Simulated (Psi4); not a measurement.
**HNO (nitroxyl): PBE/def2-TZVPPD**

Aim: the energy change on altering one bond length of HNO (nitroxyl) at PBE/def2-TZVPPD, from 2 runs. 

The calculation is run with Psi4 1.11.

**Experimental background.**

NIST CCCBDB quotes, for the gas: dipole moment 1.67 D.

The runs below are set against these values where they give the same quantity.

## Step 1: The molecule

The species is HNO (3 atoms), meant as a singlet with charge 0. SMILES: `N=O`. The shape is that of a PBE0-D4/def2-TZVP optimisation.

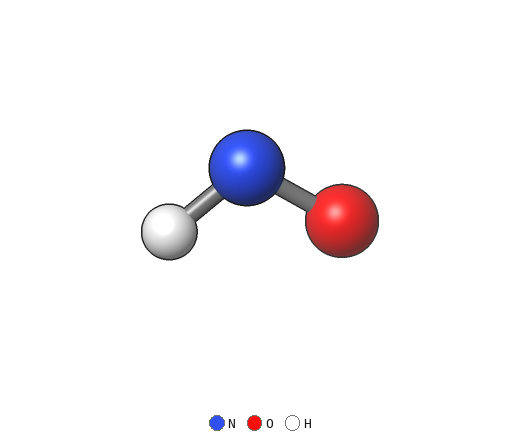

Viewed from a chosen angle; nitrogen blue, oxygen red, hydrogen white.

## Step 2: Energy and gradient at PBE/def2-TZVPPD

Contents of run.py:

```python
import numpy as np
from ase.calculators.psi4 import Psi4
from ase import Atoms

mol = Atoms(['N', 'O', 'H'], positions=[
    [-0.283700, 0.312790, -0.117160],
    [0.755300, 0.397200, 0.456500],
    [-0.471600, -0.709980, -0.339350],
])
calc = Psi4(atoms=mol, method='pbe', basis='def2-TZVPPD', memory='2200MB', num_threads=1, charge=0, multiplicity=1, label='psi4-calc')
calc.psi4.set_options({'puream': True, 'e_convergence': 1e-09, 'd_convergence': 1e-08, 'scf_type': 'pk', 'dft_radial_points': 99, 'dft_spherical_points': 590})
mol.calc = calc

forces = mol.get_forces()
print(f'energy: {mol.get_potential_energy():.6f} eV')
print('forces / eV A^-1')
print(np.round(forces, 5))
```

On the command line:

```
python run.py
```

psi4-calc.dat:

```text
[...]
  Running in c1 symmetry.
[...]
  Nuclear repulsion =   30.697191710216305
[...]
  Multiplicity = 1
[...]
  Nalpha       = 8
  Nbeta        = 8
[...]
    Number of basis functions: 94
[...]
   @RKS iter   1:  -130.30799259517116   -1.73723e-01   4.95897e-03 ADIIS/DIIS
[...]
   @RKS iter  11:  -130.39807895081472   -6.82121e-13   5.74394e-10 DIIS
[...]
    Orbital Energies [Eh]
    ---------------------
    Doubly Occupied:
       1A    -18.837230     2A    -14.109391     3A     -1.105436
       4A     -0.661503     5A     -0.487365     6A     -0.440295
       7A     -0.406583     8A     -0.199789
[...]
  @RKS Final Energy:  -130.39807895081472
   => Energetics <=
    Nuclear Repulsion Energy =             30.6971917102163054
    One-Electron Energy =                -238.5306265190026238
    Two-Electron Energy =                  93.0579734581405944
    DFT Exchange-Correlation Energy =     -15.6226176001690202
    Empirical Dispersion Energy =           0.0000000000000000
    VV10 Nonlocal Energy =                  0.0000000000000000
    Total Energy =                       -130.3980789508147211
[...]
 Multipole Moments:
 ------------------------------------------------------------------------------------
     Multipole            Electronic (a.u.)      Nuclear  (a.u.)        Total (a.u.)
 ------------------------------------------------------------------------------------
 L = 1.  Multiply by 2.5417464519 to convert [e a0] to [Debye]
 Dipole X            :          0.4668927           -0.6689110           -0.2020183
 Dipole Y            :          0.4448465           -0.9680855           -0.5232390
 Dipole Z            :          0.3056223           -0.4767462           -0.1711239
 Magnitude           :                                                    0.5864076
[...]
  -Total Gradient:
     Atom            X                  Y                   Z
    ------   -----------------  -----------------  -----------------
       1        0.022285286300    -0.007086476751     0.011258353023
       2       -0.025205509401    -0.003084460932    -0.014038523571
       3        0.002921643774     0.010170861808     0.002780932451
[...]
```

On the terminal:

```text
energy: -3548.312463 eV
forces / eV A^-1
[[-1.14596  0.3644  -0.57893]
 [ 1.29612  0.15861  0.72189]
 [-0.15024 -0.52301 -0.143  ]]
```

Run time: 33 s. Hardware: 1 thread of Intel Xeon at 2.50GHz (Skylake/Cascade Lake), shared host; peak memory 0.82 GiB.

## Step 3: The distorted shape, same level

Contents of job.dat:

```
memory 2.2 GB

molecule m {
  0 1
  N     -0.227324     0.619652    -0.050496
  O      0.811676     0.704062     0.523164
  H     -0.471600    -0.709980    -0.339350
  symmetry c1
  no_reorient
  no_com
}

set globals {
  basis                def2-TZVPPD
  puream               true
  e_convergence        1e-09
  d_convergence        1e-08
  scf_type             pk
  dft_radial_points    99
  dft_spherical_points 590
}

E, wfn = gradient("pbe", return_wfn=True)
oeprop(wfn, "MULLIKEN_CHARGES", "MAYER_INDICES", "DIPOLE")
```

On the command line:

```
psi4 -n 1 job.dat job.out
```

job.out:

```text
[...]
  Running in c1 symmetry.
[...]
  Nuclear repulsion =   29.605711767497866
[...]
  Multiplicity = 1
[...]
  Nalpha       = 8
  Nbeta        = 8
[...]
    Number of basis functions: 94
[...]
   @RKS iter   1:  -130.28880785029276   -2.43093e-01   4.86291e-03 ADIIS/DIIS
[...]
   @RKS iter  10:  -130.37879248160655   -4.97096e-11   7.00613e-09 DIIS
[...]
    Orbital Energies [Eh]
    ---------------------
    Doubly Occupied:
       1A    -18.861022     2A    -14.141715     3A     -1.117825
       4A     -0.627163     5A     -0.473651     6A     -0.452362
       7A     -0.422037     8A     -0.213432
[...]
  @RKS Final Energy:  -130.37879248160655
   => Energetics <=
    Nuclear Repulsion Energy =             29.6057117674978656
    One-Electron Energy =                -236.2559094869313867
    Two-Electron Energy =                  91.7916744678821175
    DFT Exchange-Correlation Energy =     -15.5202692300551508
    Empirical Dispersion Energy =           0.0000000000000000
    VV10 Nonlocal Energy =                  0.0000000000000000
    Total Energy =                       -130.3787924816065527
[...]
  -Total Gradient:
     Atom            X                  Y                   Z
    ------   -----------------  -----------------  -----------------
       1       -0.010302974203     0.049201696746     0.000194159075
       2        0.016652893610    -0.001690902565     0.008836672898
       3       -0.006350847479    -0.047511392515    -0.009031405865
[...]
 Multipole Moments:
 ------------------------------------------------------------------------------------
     Multipole            Electronic (a.u.)      Nuclear  (a.u.)        Total (a.u.)
 ------------------------------------------------------------------------------------
 L = 1.  Multiply by 2.5417464519 to convert [e a0] to [Debye]
 Dipole X            :         -8.4183763            8.3725072           -0.0458691
 Dipole Y            :        -17.7000650           17.4990151           -0.2010499
 Dipole Z            :         -6.6483731            6.5998496           -0.0485235
 Magnitude           :                                                    0.2118480
[...]
  Mulliken Charges: (a.u.)
   Center  Symbol    Alpha    Beta     Spin     Total
       1     N     3.46633  3.46633  0.00000  0.06733
       2     O     4.05731  4.05731  0.00000 -0.11462
       3     H     0.47636  0.47636  0.00000  0.04728
   Total alpha =  8.00000, Total beta =  8.00000, Total charge = -0.00000
  Mayer Bond Indices:
[...]
```

It took 31 s on 1 thread of Intel Xeon at 2.50GHz (Skylake/Cascade Lake), shared host; peak memory 0.79 GiB.

## Step 4: What came out

Level: PBE/def2-TZVPPD.

| quantity | value |
| --- | --- |
| first shape: total energy | -130.39808 Eh |
| first shape: dipole moment | 1.49 D |
| first shape: HOMO energy | -5.44 eV |
| first shape: LUMO energy | -4.27 eV |
| first shape: HOMO–LUMO gap | 1.16 eV |
| first shape: largest force on an atom | 1.492 eV/Å |
| distorted shape: total energy | -130.37879 Eh |
| distorted shape: dipole moment | 0.54 D |
| distorted shape: HOMO energy | -5.81 eV |
| distorted shape: LUMO energy | -4.50 eV |
| distorted shape: HOMO–LUMO gap | 1.31 eV |
| distorted shape: largest force on an atom | 2.585 eV/Å |
| energy change with the N1–H3 bond stretched from 1.063 to 1.382 Å | 0.525 eV |

With the N1–H3 bond stretched from 1.063 to 1.382 Å the energy rises by 0.52 eV (50.6 kJ/mol). The first shape isn't relaxed at this level, so the change isn't measured from a minimum. The largest force (first shape) is 1.49 eV/Å: the shape isn't a stationary point for this species at this level. The measured dipole moment is 1.67 D (NIST CCCBDB); the computed value is 0.18 D (11 %) too low.
